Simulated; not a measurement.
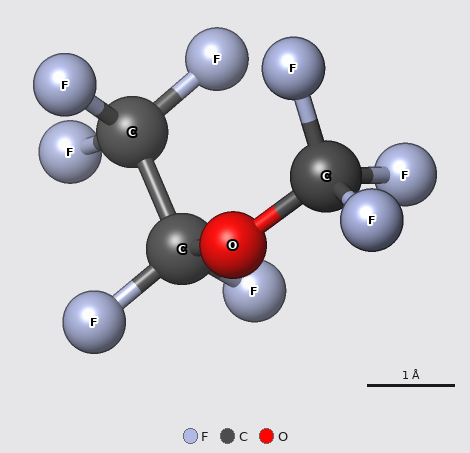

*The input geometry (ball-and-stick view, seen at a tilt).*

## Molecular dynamics, with input and output: C$_{3}$F$_{8}$O (part 1 of 2)

The run: molecular dynamics of C$_{3}$F$_{8}$O, SMILES FC(F)(F)OC(F)(F)C(F)(F)F. Method and program: UKS BLYP/6-31G*.

The geometry comes from this level: PBE0-D4/def2-TZVP.

### The input
```yaml
crystal:
  periodic: [false, false, false]
  atoms:
    - {symbol: F, position_ang: [-0.603217, -0.643449, 1.914936]}
    - {symbol: C, position_ang: [-0.818022, 0.549587, 1.377225]}
    - {symbol: F, position_ang: [-1.957286, 0.505727, 0.705670]}
    - {symbol: F, position_ang: [-0.919059, 1.435378, 2.346765]}
    - {symbol: O, position_ang: [0.240483, 0.946262, 0.603705]}
    - {symbol: C, position_ang: [0.449710, 0.520110, -0.687813]}
    - {symbol: F, position_ang: [1.588102, 1.095976, -1.054090]}
    - {symbol: F, position_ang: [-0.520786, 0.935729, -1.501779]}
    - {symbol: C, position_ang: [0.615431, -1.017150, -0.871359]}
    - {symbol: F, position_ang: [-0.536071, -1.642029, -0.667135]}
    - {symbol: F, position_ang: [1.017430, -1.261449, -2.109640]}
    - {symbol: F, position_ang: [1.520383, -1.479695, -0.022585]}
basis:
  gaussian: {orbitals: "6-31G*"}
magnetization: {spin_polarized: true, initial_magnetization: 0}
hamiltonian: {xc: {name: BLYP}}
md: {timestep: 0.5 fs, n_steps: 30, ensemble: nvt_nose_hoover, temperature: 1000, initial_velocities: maxwell_boltzmann, seed: 700}
```

Launched with:
```bash
dft run in.yaml --threads 4 --pin off --events-out ev --progress --plain --max-ram 41984MiB --backend cpu
```

### The program's output
```
Functional definition: BLYP
  name "BLYP"
  cite "Becke, Phys. Rev. A 38, 3098 (1988) doi:10.1103/PhysRevA.38.3098"
  cite "Lee, Yang & Parr, Phys. Rev. B 37, 785 (1988) doi:10.1103/PhysRevB.37.785"
  parameter beta = 0.0042
  parameter a = 0.04918
  parameter b = 0.132
  parameter c = 0.2533
  parameter d = 0.349
  exchange = b88_x(beta = beta)
  correlation = lyp_c(a = a, b = b, c = c, d = d)
1636 factors; their error is unknown
mean field evaluation 1: about -26881.6653 eV, gradient 5.2e1 eV
mean field evaluation 2: about -26865.0364 eV, gradient 9.2e1 eV
mean field evaluation 4: about -26889.0409 eV, gradient 2.7e0 eV
mean field evaluation 8: about -26889.0626 eV, gradient 1.1e-1 eV
mean field evaluation 16: about -26888.9272 eV, gradient 8.2e-4 eV
mean field -26888.92715505 eV, -988.1498469785 hartree, gradient 2.1e-5 eV, S^2 0.000000; 0 other end points of the search recorded, 0 dependent functions left out
the calculation of the forces begins
reference -26888.92734804 eV, -988.1498540709 hartree; 49, 49 occupied and 131, 131 virtual orbitals, 1636 factors
md step     0: t =     0.00 fs  T =  1000.0 K  F+E_penalty+E_count = -26888.92715505 eV  E_kin = 1.292600 eV  conserved = -26887.63455506 eV  (33 SCF iters)
these checks for a lower state are left out or cut short: starts, cluster_reference, orbital_swaps, neighbouring_geometries, increment
1636 factors; their error is unknown
mean field -26888.89983100 eV, -988.1488428385 hartree, gradient 1.7e-5 eV, S^2 0.000000; 0 other end points of the search recorded, 0 dependent functions left out
the calculation of the forces begins
reference -26888.90002416 eV, -988.1488499368 hartree; 49, 49 occupied and 131, 131 virtual orbitals, 1636 factors
md step     1: t =     0.50 fs  T =   979.0 K  F+E_penalty+E_count = -26888.89983100 eV  E_kin = 1.265468 eV  conserved = -26887.63436355 eV  (32 SCF iters)
[... from here on the SCF iterations and repeated set-up lines of each step are left out, up to the last step ...]
md step     2: t =     1.00 fs  T =   941.0 K  F+E_penalty+E_count = -26888.85040374 eV  E_kin = 1.216309 eV  conserved = -26887.63409619 eV  (32 SCF iters)
md step     3: t =     1.50 fs  T =   889.0 K  F+E_penalty+E_count = -26888.78285365 eV  E_kin = 1.149086 eV  conserved = -26887.63377453 eV  (32 SCF iters)
md step     4: t =     2.00 fs  T =   826.8 K  F+E_penalty+E_count = -26888.70206506 eV  E_kin = 1.068663 eV  conserved = -26887.63341993 eV  (32 SCF iters)
md step     5: t =     2.50 fs  T =   758.5 K  F+E_penalty+E_count = -26888.61349128 eV  E_kin = 0.980476 eV  conserved = -26887.63305175 eV  (32 SCF iters)
md step     6: t =     3.00 fs  T =   688.7 K  F+E_penalty+E_count = -26888.52281081 eV  E_kin = 0.890183 eV  conserved = -26887.63269279 eV  (33 SCF iters)
md step     7: t =     3.50 fs  T =   621.5 K  F+E_penalty+E_count = -26888.43556900 eV  E_kin = 0.803308 eV  conserved = -26887.63236581 eV  (32 SCF iters)
md step     8: t =     4.00 fs  T =   560.8 K  F+E_penalty+E_count = -26888.35683076 eV  E_kin = 0.724895 eV  conserved = -26887.63208974 eV  (33 SCF iters)
md step     9: t =     4.50 fs  T =   510.0 K  F+E_penalty+E_count = -26888.29086986 eV  E_kin = 0.659202 eV  conserved = -26887.63188193 eV  (33 SCF iters)
md step    10: t =     5.00 fs  T =   471.5 K  F+E_penalty+E_count = -26888.24090454 eV  E_kin = 0.609435 eV  conserved = -26887.63175404 eV  (33 SCF iters)
md step    11: t =     5.50 fs  T =   446.8 K  F+E_penalty+E_count = -26888.20891216 eV  E_kin = 0.577568 eV  conserved = -26887.63171068 eV  (33 SCF iters)
md step    12: t =     6.00 fs  T =   436.5 K  F+E_penalty+E_count = -26888.19554142 eV  E_kin = 0.564252 eV  conserved = -26887.63175066 eV  (33 SCF iters)
md step    13: t =     6.50 fs  T =   440.1 K  F+E_penalty+E_count = -26888.20012894 eV  E_kin = 0.568833 eV  conserved = -26887.63186643 eV  (33 SCF iters)
md step    14: t =     7.00 fs  T =   456.0 K  F+E_penalty+E_count = -26888.22082239 eV  E_kin = 0.589478 eV  conserved = -26887.63204314 eV  (33 SCF iters)
md step    15: t =     7.50 fs  T =   482.3 K  F+E_penalty+E_count = -26888.25480190 eV  E_kin = 0.623390 eV  conserved = -26887.63226183 eV  (33 SCF iters)
md step    16: t =     8.00 fs  T =   516.1 K  F+E_penalty+E_count = -26888.29857104 eV  E_kin = 0.667097 eV  conserved = -26887.63250125 eV  (34 SCF iters)
md step    17: t =     8.50 fs  T =   554.5 K  F+E_penalty+E_count = -26888.34828612 eV  E_kin = 0.716782 eV  conserved = -26887.63273841 eV  (33 SCF iters)
md step    18: t =     9.00 fs  T =   594.6 K  F+E_penalty+E_count = -26888.40009712 eV  E_kin = 0.768614 eV  conserved = -26887.63295657 eV  (34 SCF iters)
md step    19: t =     9.50 fs  T =   633.6 K  F+E_penalty+E_count = -26888.45044488 eV  E_kin = 0.819052 eV  conserved = -26887.63313816 eV  (34 SCF iters)
md step    20: t =    10.00 fs  T =   669.3 K  F+E_penalty+E_count = -26888.49631658 eV  E_kin = 0.865093 eV  conserved = -26887.63327211 eV  (35 SCF iters)
md step    21: t =    10.50 fs  T =   699.7 K  F+E_penalty+E_count = -26888.53541792 eV  E_kin = 0.904446 eV  conserved = -26887.63335407 eV  (34 SCF iters)
md step    22: t =    11.00 fs  T =   723.8 K  F+E_penalty+E_count = -26888.56625736 eV  E_kin = 0.935617 eV  conserved = -26887.63338357 eV  (34 SCF iters)
md step    23: t =    11.50 fs  T =   741.1 K  F+E_penalty+E_count = -26888.58815060 eV  E_kin = 0.957913 eV  conserved = -26887.63336619 eV  (34 SCF iters)
md step    24: t =    12.00 fs  T =   751.5 K  F+E_penalty+E_count = -26888.60114428 eV  E_kin = 0.971366 eV  conserved = -26887.63331187 eV  (34 SCF iters)
md step    25: t =    12.50 fs  T =   755.5 K  F+E_penalty+E_count = -26888.60587844 eV  E_kin = 0.976601 eV  conserved = -26887.63323187 eV  (33 SCF iters)
md step    26: t =    13.00 fs  T =   754.0 K  F+E_penalty+E_count = -26888.60341284 eV  E_kin = 0.974662 eV  conserved = -26887.63313983 eV  (33 SCF iters)
md step    27: t =    13.50 fs  T =   748.0 K  F+E_penalty+E_count = -26888.59502949 eV  E_kin = 0.966816 eV  conserved = -26887.63304606 eV  (34 SCF iters)
md step    28: t =    14.00 fs  T =   738.3 K  F+E_penalty+E_count = -26888.58205116 eV  E_kin = 0.954374 eV  conserved = -26887.63296204 eV  (34 SCF iters)
md step    29: t =    14.50 fs  T =   726.1 K  F+E_penalty+E_count = -26888.56568048 eV  E_kin = 0.938524 eV  conserved = -26887.63289885 eV  (34 SCF iters)
these checks for a lower state are left out or cut short: starts, cluster_reference, orbital_swaps, neighbouring_geometries, increment
1636 factors; their error is unknown
mean field -26888.54686984 eV, -988.1358717549 hartree, gradient 1.6e-5 eV, S^2 0.000000; 0 other end points of the search recorded, 0 dependent functions left out
the calculation of the forces begins
reference -26888.54706211 eV, -988.1358788209 hartree; 49, 49 occupied and 131, 131 virtual orbitals, 1636 factors
1636 factors; their error is unknown
mean field evaluation 256: about -26880.5788 eV, gradient 5.3e1 eV
mean field -26888.54686984 eV, -988.1358717549 hartree, gradient 2.4e-5 eV, S^2 0.000000; 1 other end points of the search recorded, 0 dependent functions left out
the calculation of the forces begins
reference -26888.54706211 eV, -988.1358788209 hartree; 49, 49 occupied and 131, 131 virtual orbitals, 1636 factors
md step    30: t =    15.00 fs  T =   711.9 K  F+E_penalty+E_count = -26888.54686984 eV  E_kin = 0.920222 eV  conserved = -26887.63285310 eV  (35 SCF iters)
```

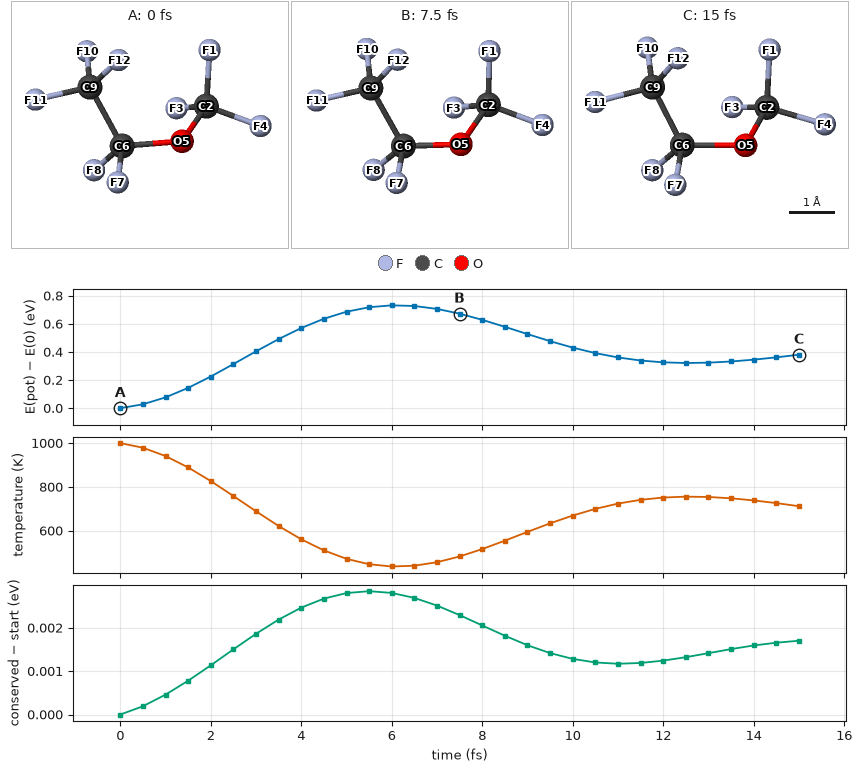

*Frames of the molecular dynamics (ball-and-stick, seen at a tilt) above the curves, on which the letters mark them.*

The trajectory kept here has 31 frames over 15 fs. The temperature starts at 1000 K, ranges from 437 to 1000 K and averages 675 K over the second half. The potential energy ends 0.380 eV above its first value. The conserved quantity stays within 0.0028 eV. After an unweighted best fit of the last frame on the first, the root-mean-square displacement is 0.09 Å.

```
Total energy: -26888.54706211 eV, -988.1358788209 hartree
Atom 0 at    -0.582617    -0.653410     1.919519 Å, force    -0.279774     0.688878    -0.499579 eV/Å
Atom 1 at    -0.857594     0.586861     1.374240 Å, force     1.248033    -0.439943     0.991598 eV/Å
Atom 2 at    -2.001444     0.453402     0.623336 Å, force     1.229977     0.746373     0.801832 eV/Å
Atom 3 at    -0.982715     1.444081     2.447915 Å, force    -0.297267    -0.557649    -1.681672 eV/Å
Atom 4 at     0.347391     1.046513     0.644529 Å, force    -2.246576    -1.084965    -0.220605 eV/Å
Atom 5 at     0.499538     0.495970    -0.677084 Å, force    -0.238083     3.195006     0.270474 eV/Å
Atom 6 at     1.642773     1.120533    -1.124294 Å, force    -0.286018    -0.865522     0.373759 eV/Å
Atom 7 at    -0.501979     0.918528    -1.538185 Å, force     0.099939    -0.253597     0.627065 eV/Å
Atom 8 at     0.589842    -0.991557    -0.817728 Å, force     0.694567    -3.518576    -0.909747 eV/Å
Atom 9 at    -0.637265    -1.701492    -0.631391 Å, force     2.128709     1.432562     0.154638 eV/Å
Atom 10 at     0.955969    -1.205502    -2.135235 Å, force    -0.272519    -0.113922     0.835257 eV/Å
Atom 11 at     1.616438    -1.538860    -0.022704 Å, force    -1.780990     0.771354    -0.743019 eV/Å
Dipole moment:    -0.076317     0.022217     0.037316 e Å
```

### Trajectory as extended XYZ (Å, eV, eV/Å), 31 frames, from step=0 to step=30
```
12
Properties=species:S:1:pos:R:3:forces:R:3 step=0 time_fs=0.0 energy=-26888.92716 temperature=1000.0
F    -0.6032   -0.6434    1.9149    0.2896  -1.4995   0.6387
C    -0.8180    0.5496    1.3772    0.2174   0.1006  -0.1983
F    -1.9573    0.5057    0.7057   -1.3964  -0.0529  -0.8781
F    -0.9191    1.4354    2.3468   -0.1085   1.1046   1.1896
O     0.2405    0.9463    0.6037    0.7444   0.7037   0.4636
C     0.4497    0.5201   -0.6878    0.0347  -0.9105   0.1846
F     1.5881    1.0960   -1.0541    1.3711   0.6822  -0.4301
F    -0.5208    0.9357   -1.5018   -1.2108   0.4722  -0.9239
C     0.6154   -1.0171   -0.8714   -0.0868   0.9635   0.1634
F    -0.5361   -1.6420   -0.6671   -1.4486  -0.7363   0.2737
F     1.0174   -1.2614   -2.1096    0.4967  -0.2843  -1.5269
F     1.5204   -1.4797   -0.0226    1.0972  -0.5433   1.0437
12
Properties=species:S:1:pos:R:3:forces:R:3 step=1 time_fs=0.5 energy=-26888.89983 temperature=979.0
F    -0.6033   -0.6400    1.9133    0.3289  -1.6781   0.7462
C    -0.8217    0.5476    1.3838    0.4217   0.3173  -0.7229
F    -1.9584    0.5035    0.7027   -1.2812  -0.0174  -0.7664
F    -0.9209    1.4342    2.3492   -0.1066   1.1294   1.1766
O     0.2478    0.9482    0.5971    0.2959   0.7020   1.1031
C     0.4487    0.5241   -0.6850    0.1758  -1.2671   0.0703
F     1.5863    1.0953   -1.0550    1.5576   0.7872  -0.5136
F    -0.5167    0.9341   -1.5008   -1.3943   0.5365  -1.0485
C     0.6243   -1.0179   -0.8714   -0.8181   1.0899   0.3064
F    -0.5408   -1.6447   -0.6663   -1.0946  -0.5730   0.2458
F     1.0136   -1.2585   -2.1061    0.6284  -0.3652  -1.7942
F     1.5208   -1.4801   -0.0252    1.2864  -0.6615   1.1973
12
Properties=species:S:1:pos:R:3:forces:R:3 step=2 time_fs=1.0 energy=-26888.85040 temperature=941.0
F    -0.6033   -0.6368    1.9117    0.3688  -1.8552   0.8504
C    -0.8253    0.5457    1.3902    0.5744   0.5259  -1.2072
F    -1.9596    0.5012    0.6996   -1.1585   0.0178  -0.6500
F    -0.9227    1.4331    2.3517   -0.1058   1.1474   1.1583
O     0.2551    0.9503    0.5907   -0.1119   0.7172   1.7213
C     0.4478    0.5279   -0.6823    0.3223  -1.6007  -0.0676
F     1.5848    1.0947   -1.0560    1.7328   0.8827  -0.5959
F    -0.5128    0.9326   -1.4999   -1.5688   0.5945  -1.1654
C     0.6331   -1.0184   -0.8714   -1.5151   1.2147   0.4422
F    -0.5457   -1.6474   -0.6654   -0.7654  -0.4231   0.2224
F     1.0098   -1.2556   -2.1028    0.7548  -0.4434  -2.0571
F     1.5214   -1.4806   -0.0276    1.4724  -0.7779   1.3485
12
Properties=species:S:1:pos:R:3:forces:R:3 step=3 time_fs=1.5 energy=-26888.78285 temperature=889.0
F    -0.6033   -0.6338    1.9103    0.4084  -2.0270   0.9493
C    -0.8288    0.5439    1.3964    0.6814   0.7247  -1.6467
F    -1.9610    0.4990    0.6965   -1.0303   0.0527  -0.5306
F    -0.9245    1.4322    2.3545   -0.1062   1.1578   1.1335
O     0.2624    0.9525    0.5846   -0.4799   0.7465   2.3124
C     0.4469    0.5313   -0.6795    0.4712  -1.9058  -0.2264
F     1.5834    1.0942   -1.0571    1.8937   0.9669  -0.6753
F    -0.5091    0.9311   -1.4992   -1.7313   0.6454  -1.2720
C     0.6415   -1.0187   -0.8713   -2.1671   1.3323   0.5681
F    -0.5507   -1.6502   -0.6645   -0.4629  -0.2863   0.2037
F     1.0062   -1.2528   -2.0998    0.8730  -0.5172  -2.3093
F     1.5222   -1.4812   -0.0298    1.6501  -0.8898   1.4933
12
Properties=species:S:1:pos:R:3:forces:R:3 step=4 time_fs=2.0 energy=-26888.70207 temperature=826.8
F    -0.6032   -0.6311    1.9090    0.4465  -2.1894   1.0407
C    -0.8322    0.5422    1.4023    0.7498   0.9119  -2.0382
F    -1.9626    0.4967    0.6932   -0.8987   0.0870  -0.4101
F    -0.9264    1.4315    2.3573   -0.1077   1.1597   1.1013
O     0.2696    0.9547    0.5788   -0.8104   0.7859   2.8704
C     0.4462    0.5343   -0.6768    0.6189  -2.1770  -0.4022
F     1.5823    1.0938   -1.0582    2.0376   1.0381  -0.7502
F    -0.5057    0.9298   -1.4987   -1.8792   0.6880  -1.3663
C     0.6496   -1.0187   -0.8711   -2.7645   1.4366   0.6819
F    -0.5557   -1.6531   -0.6635   -0.1873  -0.1618   0.1892
F     1.0026   -1.2501   -2.0971    0.9807  -0.5850  -2.5440
F     1.5232   -1.4820   -0.0319    1.8142  -0.9941   1.6273
12
Properties=species:S:1:pos:R:3:forces:R:3 step=5 time_fs=2.5 energy=-26888.61349 temperature=758.5
F    -0.6030   -0.6286    1.9078    0.4820  -2.3375   1.1223
C    -0.8354    0.5408    1.4077    0.7874   1.0850  -2.3794
F    -1.9642    0.4945    0.6900   -0.7655   0.1207  -0.2900
F    -0.9283    1.4309    2.3603   -0.1104   1.1525   1.0608
O     0.2767    0.9571    0.5734   -1.1055   0.8313   3.3886
C     0.4455    0.5369   -0.6741    0.7619  -2.4091  -0.5892
F     1.5815    1.0936   -1.0594    2.1622   1.0950  -0.8189
F    -0.5025    0.9285   -1.4983   -2.0098   0.7217  -1.4459
C     0.6570   -1.0184   -0.8707   -3.2993   1.5210   0.7814
F    -0.5607   -1.6559   -0.6626    0.0623  -0.0481   0.1787
F     0.9992   -1.2474   -2.0947    1.0755  -0.6452  -2.7543
F     1.5244   -1.4828   -0.0338    1.9591  -1.0873   1.7458
12
Properties=species:S:1:pos:R:3:forces:R:3 step=6 time_fs=3.0 energy=-26888.52281 temperature=688.7
F    -0.6028   -0.6265    1.9067    0.5136  -2.4666   1.1922
C    -0.8384    0.5395    1.4127    0.8018   1.2412  -2.6686
F    -1.9659    0.4923    0.6866   -0.6326   0.1537  -0.1719
F    -0.9302    1.4304    2.3634   -0.1143   1.1357   1.0114
O     0.2836    0.9597    0.5686   -1.3678   0.8780   3.8597
C     0.4450    0.5391   -0.6716    0.8968  -2.5976  -0.7804
F     1.5809    1.0935   -1.0608    2.2657   1.1368  -0.8800
F    -0.4995    0.9273   -1.4981   -2.1209   0.7459  -1.5092
C     0.6638   -1.0178   -0.8702   -3.7647   1.5790   0.8648
F    -0.5658   -1.6588   -0.6616    0.2875   0.0565   0.1716
F     0.9959   -1.2448   -2.0926    1.1556  -0.6964  -2.9336
F     1.5259   -1.4838   -0.0354    2.0794  -1.1662   1.8440
12
Properties=species:S:1:pos:R:3:forces:R:3 step=7 time_fs=3.5 energy=-26888.43557 temperature=621.5
F    -0.6026   -0.6246    1.9058    0.5398  -2.5720   1.2483
C    -0.8413    0.5385    1.4171    0.8006   1.3777  -2.9051
F    -1.9678    0.4901    0.6833   -0.5015   0.1860  -0.0573
F    -0.9321    1.4301    2.3667   -0.1196   1.1091   0.9524
O     0.2903    0.9623    0.5643   -1.5997   0.9213   4.2761
C     0.4447    0.5407   -0.6692    1.0201  -2.7378  -0.9677
F     1.5806    1.0936   -1.0622    2.3464   1.1626  -0.9322
F    -0.4968    0.9262   -1.4981   -2.2107   0.7601  -1.5546
C     0.6699   -1.0169   -0.8695   -4.1557   1.6042   0.9308
F    -0.5708   -1.6617   -0.6606    0.4907   0.1536   0.1673
F     0.9927   -1.2423   -2.0909    1.2195  -0.7372  -3.0759
F     1.5277   -1.4849   -0.0368    2.1701  -1.2276   1.9177
12
Properties=species:S:1:pos:R:3:forces:R:3 step=8 time_fs=4.0 energy=-26888.35683 temperature=560.8
F    -0.6023   -0.6231    1.9051    0.5595  -2.6496   1.2893
C    -0.8441    0.5378    1.4210    0.7904   1.4914  -3.0885
F    -1.9696    0.4879    0.6800   -0.3734   0.2176   0.0527
F    -0.9340    1.4299    2.3701   -0.1262   1.0727   0.8838
O     0.2968    0.9651    0.5607   -1.8035   0.9566   4.6299
C     0.4446    0.5417   -0.6671    1.1290  -2.8261  -1.1424
F     1.5806    1.0938   -1.0638    2.4032   1.1722  -0.9742
F    -0.4943    0.9252   -1.4983   -2.2778   0.7642  -1.5812
C     0.6751   -1.0157   -0.8686   -4.4687   1.5911   0.9783
F    -0.5757   -1.6645   -0.6595    0.6740   0.2450   0.1652
F     0.9897   -1.2398   -2.0896    1.2664  -0.7666  -3.1761
F     1.5297   -1.4862   -0.0380    2.2272  -1.2687   1.9632
12
Properties=species:S:1:pos:R:3:forces:R:3 step=9 time_fs=4.5 energy=-26888.29087 temperature=510.0
F    -0.6018   -0.6219    1.9045    0.5714  -2.6957   1.3137
C    -0.8466    0.5374    1.4242    0.7773   1.5798  -3.2194
F    -1.9716    0.4858    0.6766   -0.2496   0.2486   0.1570
F    -0.9359    1.4299    2.3736   -0.1341   1.0268   0.8055
O     0.3031    0.9681    0.5577   -1.9811   0.9795   4.9142
C     0.4447    0.5422   -0.6651    1.2209  -2.8591  -1.2962
F     1.5809    1.0941   -1.0655    2.4354   1.1655  -1.0049
F    -0.4922    0.9243   -1.4987   -2.3214   0.7582  -1.5885
C     0.6794   -1.0141   -0.8676   -4.7018   1.5352   1.0068
F    -0.5806   -1.6673   -0.6585    0.8402   0.3323   0.1647
F     0.9869   -1.2375   -2.0887    1.2956  -0.7840  -3.2308
F     1.5320   -1.4877   -0.0389    2.2474  -1.2871   1.9778
```

The run behind this (12 atoms in its input) took 1.9 min on 4 threads of AMD EPYC 7R13. The host was shared with other jobs. The program was a development build.
